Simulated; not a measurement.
## Geometry relaxation, with input and output: Pb

The run: geometry relaxation of Pb (Fm-3m, 1 atom in the cell). Method and program: DFT, PBE, plane waves, PAW, no spin polarisation.

The structure derives from an entry of the Crystallography Open Database. Figures and captions count atoms from 1; the log counts them from 0 in places.

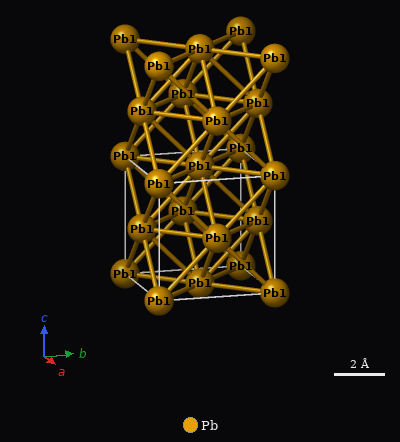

Fig. 1: The input geometry (ball-and-stick view of the cell 4 times as large as that of the calculation, set on its symmetry axes, repeated 1 × 1 × 2, seen slightly off an axis; atoms are numbered from 1 in the order of the input).

### Input file
```yaml
crystal:
  lattice:
    - [0.0, 2.4500180886, 2.4500180886]
    - [2.4500180886, 0.0, 2.4500180886]
    - [2.4500180886, 2.4500180886, 0.0]
  atoms:
    - { symbol: Pb, position: [0.0, 0.0, 0.0] }
kpoints:
  mp_grid: { grid: [11, 11, 11] }
scf:
  occupations: { method: fermi_dirac, width: 0.05 }
  mixing: { algorithm: msr1, beta: 0.5 }
hamiltonian:
  xc: pbe
  pseudopotentials: { kind: paw }
output:
  forces: true
  stress: true
  efg: { contact_densities: true }
  write_density: true
  write_potential: true
  elf: true
  volumetric_format: npy
relax:
  f_tol: 0.005
  max_steps: 80
  cell: {}
```

Run as:
```bash
dft run input.yaml --threads 1 --pin off --max-ram 2048MiB --backend cpu --events-out ev --progress --plain --runs-dir out
```

### Output
```
Pb: output.efg is read without spin–orbit coupling, which moves field gradients at and beside such atoms by some per cent and up to a factor of two; PAW files take it under magnetization.noncollinear and magnetization.spin_orbit
Engine: dft, aarch64-unknown-linux-gnu
Pseudopotentials: kind: paw
Pseudopotential: Pb, paw, valence charge 14, recommended cutoff 420 eV (normal), Pb.paw
Functional definition: PBE
  parameter kappa = 0.804
  parameter beta = 0.06672455060314922
  exchange = pbe_x(kappa = kappa, mu = beta*pi^2/3)
  correlation = pbe_c(beta = beta)
Crystal: 1 atoms, lattice volume = 29.413 Å³
Basis set: ecut = 420 eV, 561 PW (Γ), exchange–correlation on 48×48×48 points (8 copies of the dense FFT grid, shifted against one another)
Bands: 11, of which v1, the nominal top of the filled ones, is band 7 counted from 1 (6 counted from 0)
Symmetry: 48 space group operations
Space group: Fm-3m (ITA 225), of the structure as read, at distance tolerance 3.1e-5 Å
k-points: 56 of 1331
Non-local potential: Pb, projectors of the file, l = 0: 2, l = 1: 2, l = 2: 2, l = 3: 2
PAW form: soft (Blöchl's): semilocal exchange-correlation on the pseudo side does not see the compensation charge
PAW one-centre angular grid: Pb, 590 points (default); XC on 64 Gauss nodes
Initial density: superposition of atomic densities (neutral atoms: chi_scale 0, normalization atom), corrected by the library's trained network
Initial wavefunctions: pseudopotential atomic-orbital guess
Functional: x = pbe(κ = 0.804, μ = 0.2195149727645171), c = pbe(β = 0.06672455060314922)
SCF iter   1: F=—  HF=-11906.391091 eV  |F-HF|=—  |Δ(HF+E_count)|=         —  Δρ=4.26e-4  dr2=4.55e-5  ethr=1.77e-3  ⟨swp⟩=5.8  Hψ=4107  notcnv=0
preconditioner: auto → none  [insulator: Δε(μ)=0.304 eV  Ē_g=20.105 eV  σ=0.050 eV  W_gap=0.57  n_scr=8 (ndim 8)  ℏωp=25.6 eV  f_vac=0.000  D(μ)=0.40/eV (n_scr^D=0)  ε∞_Penn≈2.6]
SCF iter   2: F=—  HF=-11906.390708 eV  |F-HF|=—  |Δ(HF+E_count)|=   3.83e-4  Δρ=3.91e-4  dr2=3.01e-5  ethr=3.25e-7  ⟨swp⟩=3.0  Hψ=1769  notcnv=0
SCF iter   3: F=—  HF=-11906.390707 eV  |F-HF|=—  |Δ(HF+E_count)|=   1.62e-6  Δρ=1.03e-4  dr2=2.10e-6  ethr=2.15e-7  ⟨swp⟩=2.1  Hψ=951  notcnv=0
SCF iter   4: F=—  HF=-11906.390709 eV  |F-HF|=—  |Δ(HF+E_count)|=   2.22e-6  Δρ=4.56e-5  dr2=5.83e-7  ethr=1.50e-8  ⟨swp⟩=2.8  Hψ=953  notcnv=0
iter 5 did not close the SCF: its close was put off for the readings that it lacked (scf_convergence_deferred on its scf_iter line)
SCF iter   5: F=-11906.390709 eV  HF=-11906.390709 eV  |F-HF|=7.84e-9  |Δ(HF+E_count)|=   2.68e-7  Δρ=5.04e-6  dr2=6.10e-9  ethr=4.16e-9  ⟨swp⟩=2.0  Hψ=949  notcnv=0
SCF iter   6: F=-11906.390709 eV  HF=-11906.390709 eV  |F-HF|=9.71e-10  |Δ(HF+E_count)|=   3.33e-9  Δρ=1.69e-6  dr2=7.24e-10  ethr=4.36e-11  ⟨swp⟩=5.1  Hψ=3089  notcnv=0
SCF 1 converged in 6 iterations: F = -11906.390709 eV  dr2 = 7.24e-10
  greatest PAW one-centre occupation: 0.978 electrons in one spin orbital (limit 2), on the Pb atom at site 0 (counted from 0), in its partial waves of l = 2
relax step   1: F+E_penalty+E_count = -11906.39070872 eV  Δ(F+E_penalty+E_count) = +0.000e0 eV  max|allowed force component| = 0.000e0 eV/Å  Δτ_max = 0.0000 Å  P = +3.879 GPa  Ω = 29.413 Å³  (6 SCF iters, dr2 threshold 1.00e-7 eV, accepted)
Crystal: 1 atoms, lattice volume = 32.062 Å³
Basis set: ecut = 420 eV, 609 PW (Γ), exchange–correlation on 48×48×48 points (8 copies of the dense FFT grid, shifted against one another)
Initial density: handed on by an earlier stage of this run
Initial wavefunctions: those handed on with the density
iter 1 solved again at ethr=1.20e-6 eV; its pass at ethr=3.10e-3 eV (dr2=1.68e-4 eV) is discarded
SCF iter   1: F=—  HF=-11906.417560 eV  |F-HF|=—  |Δ(HF+E_count)|=         —  Δρ=9.20e-4  dr2=3.02e-4  ethr=1.20e-6  ⟨swp⟩=2.2  Hψ=6079  notcnv=0
eigensolver tolerance schedule calibrated: the retry pair's looser diagonalisation under-reported the residual by θ = 0.44 (0.13/decade); ethr = c·dr2/N_el runs at the constant in force after the calibration composes with the one it found (an armed cap, an earlier calibration), c = 5.9e-2
preconditioner: auto → none  [metal: Δε(μ)=0.095 eV  Ē_g=19.716 eV  σ=0.050 eV  W_gap=0.43  n_scr=8 (ndim 8)  ℏωp=24.5 eV  f_vac=0.000  D(μ)=0.33/eV (n_scr^D=0)]
SCF iter   2: F=—  HF=-11906.417494 eV  |F-HF|=—  |Δ(HF+E_count)|=   6.62e-5  Δρ=4.12e-4  dr2=2.67e-5  ethr=1.20e-6  ⟨swp⟩=2.0  Hψ=1002  notcnv=0
SCF iter   3: F=—  HF=-11906.417511 eV  |F-HF|=—  |Δ(HF+E_count)|=   1.71e-5  Δρ=1.77e-4  dr2=4.88e-6  ethr=1.13e-7  ⟨swp⟩=1.7  Hψ=667  notcnv=0
SCF iter   4: F=-11906.417516 eV  HF=-11906.417516 eV  |F-HF|=2.17e-9  |Δ(HF+E_count)|=   4.91e-6  Δρ=4.16e-6  dr2=5.08e-9  ethr=4.23e-10  ⟨swp⟩=6.5  Hψ=3484  notcnv=0
SCF 2 converged in 4 iterations: F = -11906.417516 eV  dr2 = 5.08e-9
relax step   2: F+E_penalty+E_count = -11906.41751629 eV  Δ(F+E_penalty+E_count) = -2.681e-2 eV  max|allowed force component| = 0.000e0 eV/Å  Δτ_max = 0.0000 Å  P = -0.258 GPa  Ω = 32.062 Å³  energy of the carried Pulay correction = -3.653e-4 eV  (4 SCF iters, dr2 threshold 1.00e-7 eV, accepted)
Crystal: 1 atoms, lattice volume = 31.883 Å³
iter 1 solved again at ethr=5.07e-8 eV; its pass at ethr=3.10e-3 eV (dr2=7.09e-6 eV) is discarded
SCF iter   1: F=—  HF=-11906.417707 eV  |F-HF|=—  |Δ(HF+E_count)|=         —  Δρ=5.54e-5  dr2=1.09e-6  ethr=5.07e-8  ⟨swp⟩=3.0  Hψ=5295  notcnv=0
preconditioner: auto → none  [metal: Δε(μ)=0.088 eV  Ē_g=19.716 eV  σ=0.050 eV  W_gap=0.41  n_scr=8 (ndim 8)  ℏωp=24.6 eV  f_vac=0.000  D(μ)=0.32/eV (n_scr^D=0)]
SCF iter   2: F=-11906.417706 eV  HF=-11906.417706 eV  |F-HF|=7.54e-8  |Δ(HF+E_count)|=   5.78e-7  Δρ=2.41e-5  dr2=8.34e-8  ethr=7.14e-10  ⟨swp⟩=6.1  Hψ=3513  notcnv=0
SCF 3 converged in 2 iterations: F = -11906.417706 eV  dr2 = 8.34e-8
relax step   3: F+E_penalty+E_count = -11906.41770643 eV  Δ(F+E_penalty+E_count) = -1.901e-4 eV  max|allowed force component| = 0.000e0 eV/Å  Δτ_max = 0.0000 Å  P = -0.039 GPa  Ω = 31.883 Å³  energy of the carried Pulay correction = -3.422e-4 eV  (2 SCF iters, dr2 threshold 1.00e-7 eV, accepted)
Initial wavefunctions: pseudopotential atomic-orbital guess (no wavefunctions were taken with the density)
iter 1 solved again at ethr=4.99e-8 eV; its pass at ethr=3.10e-3 eV (dr2=6.98e-6 eV) is discarded
SCF iter   1: F=—  HF=-11906.418047 eV  |F-HF|=—  |Δ(HF+E_count)|=         —  Δρ=1.02e-4  dr2=6.21e-7  ethr=4.99e-8  ⟨swp⟩=3.1  Hψ=5973  notcnv=0
preconditioner: auto → none  [metal: Δε(μ)=0.088 eV  Ē_g=19.717 eV  σ=0.050 eV  W_gap=0.41  n_scr=8 (ndim 8)  ℏωp=24.6 eV  f_vac=0.000  D(μ)=0.32/eV (n_scr^D=0)]
SCF iter   2: F=—  HF=-11906.418046 eV  |F-HF|=—  |Δ(HF+E_count)|=   1.88e-7  Δρ=4.70e-5  dr2=1.06e-7  ethr=4.44e-9  ⟨swp⟩=2.0  Hψ=966  notcnv=0
SCF iter   3: F=—  HF=-11906.418047 eV  |F-HF|=—  |Δ(HF+E_count)|=   7.99e-7  Δρ=1.09e-5  dr2=5.06e-9  ethr=7.56e-10  ⟨swp⟩=2.6  Hψ=912  notcnv=0
SCF iter   4: F=—  HF=-11906.418047 eV  |F-HF|=—  |Δ(HF+E_count)|=   4.78e-8  Δρ=9.43e-7  dr2=9.42e-11  ethr=3.61e-11  ⟨swp⟩=2.0  Hψ=1004  notcnv=0
SCF iter   5: F=-11906.418047 eV  HF=-11906.418047 eV  |F-HF|=5.46e-12  |Δ(HF+E_count)|=  8.91e-11  Δρ=3.31e-8  dr2=1.56e-13  ethr=1.00e-12  ⟨swp⟩=6.6  Hψ=2761  notcnv=0
SCF 4 converged in 5 iterations: F = -11906.418047 eV  dr2 = 1.56e-13
relax step   4: F+E_penalty+E_count = -11906.41804716 eV  Δ(F+E_penalty+E_count) = -3.407e-4 eV  max|allowed force component| = 0.000e0 eV/Å  Δτ_max = 0.0000 Å  P = -0.041 GPa  Ω = 31.883 Å³  stress off target by 4.09e-2 GPa  SCF on the basis re-selected at this cell (its energy is not comparable with the rows above)  (5 SCF iters)
```

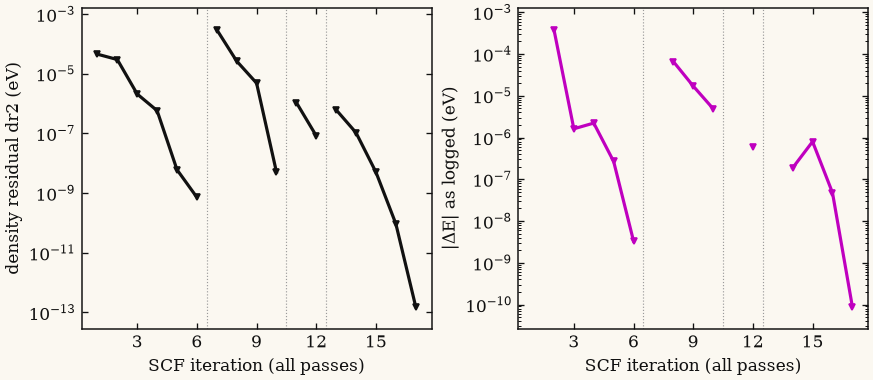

Fig. 2: Convergence of the self-consistent field: density residual dr2 and size of the energy change against the SCF iteration. The dotted lines part the SCF passes of the relaxation: geometry steps, rejected trials and re-solves on a re-selected basis. The passes take 6, 4, 2 and 5 iterations.

```
basis re-selected at this cell: Δ(F+E_penalty+E_count) = -3.407e-4 eV, ΔP = -0.002 GPa vs the last step (what re-selecting the basis moved, of the pressure what is left beyond the Pulay correction that the steps carried, after the strain that the cell walked since its last selection, with what the two solves' SCF thresholds leave and, on support functions, any second-order correction that the steps lacked; it is no measure of the basis error at this ecutwfc). This SCF's stress stands 4.09e-2 GPa from its target on what of the cell is left free (relax.cell.stress_tol is 5.00e-2 GPa) and its largest allowed force component is 0.00e0 eV/Å (relax.f_tol is 5.00e-3 eV/Å): within both
SCF converged after 5 iterations
Free energy (F): -11906.418047 eV
Harris-Foulkes:  -11906.418047 eV  (|F-HF|=5.46e-12)
Internal energy: -11906.415141 eV  (E = F + TS)
E sigma→0 (E₀):  -11906.416594 eV
Entropy (-TS):   -0.002906 eV (-2.906 meV/atom)
Fermi energy:    10.259827 eV
--- Per-component energies (eV) ---
  E_band       = -46.418997
  E_kinetic    = 288.353051
  E_local      = -1048.268984  (includes V_loc(G=0)·N_el)
  E_nonlocal   = 349.535574
  E_hartree    = 415.380975
  E_xc         = -220.539915
  E_vxc        = -132.169315  (∫ρ·V_xc dr)
  E_paw        = -10405.496231  (= ΣΔE_a)
  E_vpaw       = -334.631322  (= ΣTr[D̂ρ^β])
  E_aug_tail   = 0.000051  (compensation charges beyond the density's cutoff)
  E_ewald      = -1285.379662
  E_smearing   = -0.002906  (= −TS)
  E_closure    = 0.000000  (closes the sum)
  Σ components = -11906.418047   (vs F -11906.418047, Δ=0.00e0)
--- Forces (eV/Å), atoms counted from 1 ---
  atom   1  Pb    -0.00000000     0.00000000     0.00000000
  max |Σ_I F_I| component: 1.07e-31 eV/Å
--- Stress (GPa, compression-positive) ---
       -0.040857       0.000000       0.000000
        0.000000      -0.040857       0.000000
        0.000000       0.000000      -0.040857
  P = ⅓ Tr σ = -0.0409 GPa (-0.409 kbar)
--- PAW observables at the nuclei: V_zz in 10²¹ V/m², potentials from the cell's mean, atoms counted from 1 ---
  atom   1  Pb V_zz =    +0.000000   η = 0.0000   by run symmetry: forbidden
            electrostatic potential = -17481.126248 V   contact ρ = 16532471.156964 e/Å³
--- Band table (eV; the first three rows and the last of 56) ---
  k-point 0: bands = ["-6.8125", "-6.8125", "-6.8125", "-6.6932", "-6.6932", "-1.1799", "17.2659", "17.2659", "17.2659", "19.9538", "20.9520"]
  k-point 1: bands = ["-6.8125", "-6.8025", "-6.8025", "-6.6935", "-6.6935", "-1.0290", "15.5937", "17.0817", "17.0817", "19.5800", "21.7644"]
  k-point 2: bands = ["-6.8138", "-6.7849", "-6.7849", "-6.6850", "-6.6850", "-0.5775", "12.8892", "16.6512", "16.6512", "19.1774", "22.4071"]
  k-point 55: bands = ["-6.8144", "-6.7681", "-6.7290", "-6.6510", "-6.5531", "3.4824", "8.7241", "9.0069", "11.0373", "19.8384", "22.0857"]
--- Relaxed structure (3 steps of the walk, 3 accepted, 1 SCFs on fresh bases) ---
  F+E_penalty+E_count = -11906.41804716 eV   max|allowed force component| = 0.000e0 eV/Å   (the final SCF, on the basis selected at the relaxed cell)
  cell:  # Å, volume = 31.8829 Å³
    - [-3.0062694994083983e-33, 2.5167653800851024, 2.5167653800851024]
    - [2.5167653800851024, -3.0457038972215795e-33, 2.5167653800851024]
    - [2.5167653800851024, 2.5167653800851024, -5.999253214316961e-34]
  atoms:
    - { symbol: Pb, position: [0.0, 0.0, 0.0] }
```

### File rho_z.tsv
```
# z_ang	rho[e/angstrom^3]
# format = dft-planar-average/11
# lattice	-0.000000000	2.516765380	2.516765380
# lattice	2.516765380	-0.000000000	2.516765380
# lattice	2.516765380	2.516765380	-0.000000000
# sites	1
# site	82	0.000000000	0.000000000	0.000000000
0.000000	1.047681e0
0.148302	1.005528e0
0.296604	8.921234e-1
0.444905	7.381473e-1
0.593207	5.758549e-1
0.741509	4.292338e-1
0.889811	3.118752e-1
1.038113	2.272919e-1
1.186415	1.707852e-1
1.334716	1.344439e-1
1.483018	1.120485e-1
1.631320	9.999358e-2
1.779622	9.622251e-2
1.927924	9.999358e-2
2.076226	1.120485e-1
2.224527	1.344439e-1
2.372829	1.707852e-1
2.521131	2.272919e-1
2.669433	3.118752e-1
2.817735	4.292338e-1
2.966036	5.758549e-1
3.114338	7.381473e-1
3.262640	8.921234e-1
3.410942	1.005528e0
```

### File v_z.tsv
```
# z_ang	v_es[eV]	v_tot[eV]
# format = dft-planar-average/11
# xc	pbe
# density_cutoff_ev	1680
# datasets	Pb=:simpson_from_first_knot:soft
# lattice	-0.000000000	2.516765380	2.516765380
# lattice	2.516765380	-0.000000000	2.516765380
# lattice	2.516765380	2.516765380	-0.000000000
# sites	1
# site	82	0.000000000	0.000000000	0.000000000
0.000000	-1.094793e0	-1.383662e1
0.148302	-9.963815e-1	-1.363755e1
0.296604	-6.610275e-1	-1.299871e1
0.444905	1.210254e-2	-1.182844e1
0.593207	1.143210e0	-1.004142e1
0.741509	2.805288e0	-7.632094e0
0.889811	4.930965e0	-4.760425e0
1.038113	7.216932e0	-1.799970e0
1.186415	9.180525e0	7.411401e-1
1.334716	1.046345e1	2.485390e0
1.483018	1.114729e1	3.494212e0
1.631320	1.152088e1	4.058370e0
1.779622	1.165106e1	4.252078e0
1.927924	1.152088e1	4.058370e0
2.076226	1.114729e1	3.494212e0
2.224527	1.046345e1	2.485390e0
2.372829	9.180525e0	7.411401e-1
2.521131	7.216932e0	-1.799970e0
2.669433	4.930965e0	-4.760425e0
2.817735	2.805288e0	-7.632094e0
2.966036	1.143210e0	-1.004142e1
3.114338	1.210254e-2	-1.182844e1
3.262640	-6.610275e-1	-1.299871e1
3.410942	-9.963815e-1	-1.363755e1
```

### Trajectory as extended XYZ (Å, eV, eV/Å), 4 frames, from step=1 to step=4
```
1
Lattice="0.0000 2.4500 2.4500 2.4500 0.0000 2.4500 2.4500 2.4500 0.0000" Properties=species:S:1:pos:R:3:forces:R:3 step=1 energy=-11906.39071 pressure_GPa=3.88
Pb    0.0000    0.0000    0.0000    0.0000   0.0000   0.0000
1
Lattice="0.0000 2.5215 2.5215 2.5215 0.0000 2.5215 2.5215 2.5215 0.0000" Properties=species:S:1:pos:R:3:forces:R:3 step=2 energy=-11906.41752 pressure_GPa=-0.26
Pb    0.0000    0.0000    0.0000    0.0000   0.0000   0.0000
1
Lattice="0.0000 2.5168 2.5168 2.5168 0.0000 2.5168 2.5168 2.5168 0.0000" Properties=species:S:1:pos:R:3:forces:R:3 step=3 energy=-11906.41771 pressure_GPa=-0.04
Pb    0.0000    0.0000    0.0000    0.0000   0.0000   0.0000
1
Lattice="0.0000 2.5168 2.5168 2.5168 0.0000 2.5168 2.5168 2.5168 0.0000" Properties=species:S:1:pos:R:3:forces:R:3 step=4 energy=-11906.41805 pressure_GPa=-0.04
Pb    0.0000    0.0000    0.0000    0.0000   0.0000   0.0000
```

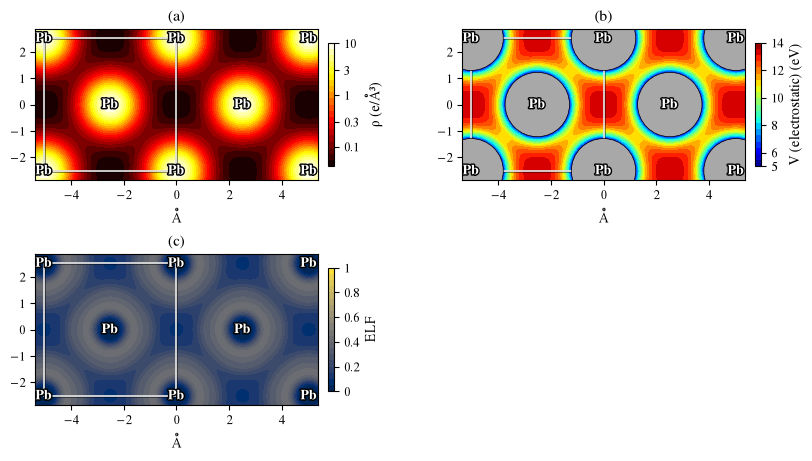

Fig. 3: (a) valence pseudo-density; (b) electrostatic potential (local pseudopotential plus Hartree) felt by an electron; (c) electron localisation function on the (001) plane of the conventional cell. Grey discs, where drawn, cover atomic cores. Atoms in the plane: Pb. Pb–Pb (3.56 Å): the density is about 0.11 e/Å³ at the midpoint; the ELF is about 0.20 at the midpoint; no shared electron pair. Away from the nuclei the density in this plane falls to 0.04 e/Å³ at its lowest. Outside the cores the potential energy rises away from the atoms and is highest about 2.5 Å from the nearest atoms; outside the discs it spans about 8 eV, and its zero is arbitrary. The fields are those of the smooth PAW valence density.

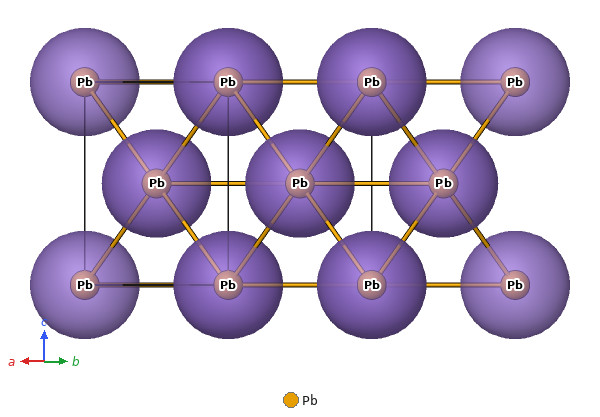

Fig. 4: Isosurface of the valence charge density (pseudo) at 0.2 e/Å³ (purple), seen along [110]. Sticks mark near contacts. The outline is the cell set on symmetry axes. At this value the density breaks into separate islands; it holds about 85 % of the electrons treated as valence (semicore included). It is pinched off along the Pb–Pb (3.56 Å) contacts. On the grid the lowest density along these lines, outside the cores, is 0.11 e/Å³ (Pb–Pb, 3.56 Å).

### Key numbers

| quantity | value |
| --- | --- |
| outcome | converged |
| space group (tolerance 0.01 Å) | Fm-3m (225) |
| electrons treated | 14 |
| free energy | −11906.4180 eV |
| Fermi energy | 10.260 eV |
| pressure | −0.04 GPa |
| final volume | 31.88 Å³ |
| largest force (length of the vector) at the end | under 0.001 eV/Å |
| final cell | a = 3.559 Å, b = 3.559 Å, c = 3.559 Å, α = 60.00°, β = 60.00°, γ = 60.00° |
| hardware | 1 thread of Arm Neoverse V1, 24 GiB of memory available, shared host |
| wall time | 7.7 s |
| peak memory | 0.35 GiB |

### Notes

Settings chosen away from the usual ones: scf.mixing.algorithm = "msr1", scf.mixing.beta = 0.5. The program warns: the field gradients leave out spin–orbit coupling. Spin–orbit coupling is left out, which matters for Pb.
